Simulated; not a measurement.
## Run report: Al2Si2 (charge +1), single-point calculation

System: Al2Si2, charge +1, multiplicity 2.
Method: UKS PBE0-D4/def2-SVP.

The geometry comes from this level: PBE-D4/def2-TZVP.

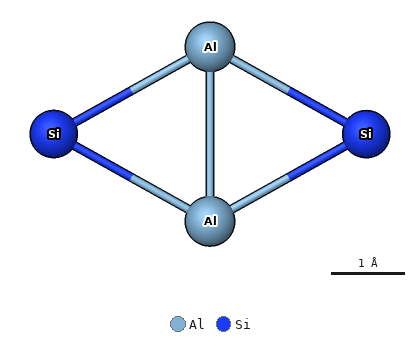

*The structure as given in the input (ball-and-stick view, seen on its broad side). Sticks mark near contacts.*

Bond lengths as drawn: Al–Al 2.42 Å and Al–Si 2.48 Å.

**The input**
```yaml
crystal:
  periodic: [false, false, false]
  atoms:
    - {symbol: Al, position_ang: [0.720213, -0.947184, 0.221464]}
    - {symbol: Al, position_ang: [-0.720470, 0.948113, -0.216632]}
    - {symbol: Si, position_ang: [-1.738896, -1.281113, 0.176519]}
    - {symbol: Si, position_ang: [1.739143, 1.280174, -0.181351]}
basis:
  gaussian: {orbitals: def2-SVP}
total_charge: 1
magnetization: {spin_polarized: true, initial_magnetization: 1}
hamiltonian: {xc: pbe0, dispersion: d4}
output: {orbitals: {seedname: orbitals}}
```

Command:
```bash
dft run in.yaml --threads 4 --pin off --events-out ev --progress --plain --max-ram 3916MiB
```

**Output**
```
Functional definition: PBE0
  name "PBE0"
  cite "Adamo & Barone, J. Chem. Phys. 110, 6158 (1999) doi:10.1063/1.478522"
  cite "Perdew, Burke & Ernzerhof, Phys. Rev. Lett. 77, 3865 (1996) doi:10.1103/PhysRevLett.77.3865"
  parent pbe
  parameter a = 0.25
  parameter kappa = 0.804
  parameter beta = 0.06672455060314922
  exchange = (1 - a)*pbe_x(kappa = kappa, mu = beta*pi^2/3) + a*exact_x
  correlation = pbe_c(beta = beta)
648 factors; integrals over basis functions are off by at most 1.1e-3 eV
mean field evaluation 1: about -28914.1861 eV, gradient 1.5e1 eV
mean field evaluation 2: about -28914.3181 eV, gradient 1.5e1 eV
mean field evaluation 4: about -28916.5015 eV, gradient 5.8e-1 eV
mean field evaluation 8: about -28916.5307 eV, gradient 2.9e-2 eV
mean field evaluation 16: about -28916.5307 eV, gradient 5.6e-5 eV
mean field evaluation 32: about -28916.1498 eV, gradient 2.9e0 eV
mean field -28916.53073117 eV, -1062.6629040420 hartree, gradient 2.8e-6 eV, S^2 0.770955; 6 other end points of the search recorded, 0 dependent functions left out
reference -28916.53075429 eV, -1062.6629048917 hartree; 27, 26 occupied and 45, 46 virtual orbitals, 648 factors
Total energy: -28916.67252110 eV, -1062.6681147260 hartree
```

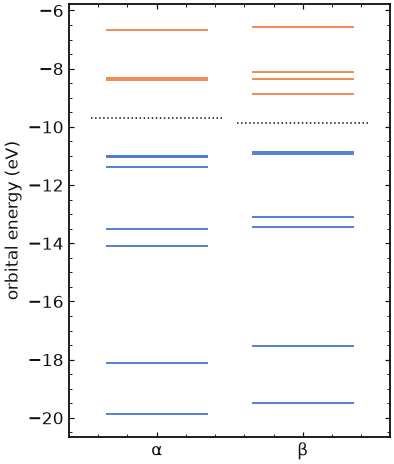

*Orbital energies near the frontier for α and β spins; the dotted line parts filled from empty levels, and levels within 0.02 eV of each other stand side by side.*

α: highest filled −11.00 eV, lowest empty −8.38 eV, 2.62 eV apart; β: highest filled −10.85 eV, lowest empty −8.87 eV, 1.98 eV apart.

**Results in brief**

```json
{"quantity": "outcome", "value": "converged"}
{"quantity": "total energy", "value": "−28916.6725 eV"}
{"quantity": "mean-field energy", "value": "−28916.5308 eV"}
{"quantity": "dispersion energy", "value": "−0.1418 eV"}
{"quantity": "⟨S²⟩", "value": "0.771"}
{"quantity": "SCF solution under orbital rotations", "value": "stable"}
{"quantity": "HOMO (either spin)", "value": "−10.85 eV"}
{"quantity": "LUMO (either spin)", "value": "−8.87 eV"}
{"quantity": "hardware", "value": "4 threads of Arm Neoverse V2, 23 GiB of memory available, shared host"}
{"quantity": "wall time", "value": "3.4 s (CPU time 12 s)"}
{"quantity": "peak memory", "value": "0.33 GiB"}
```
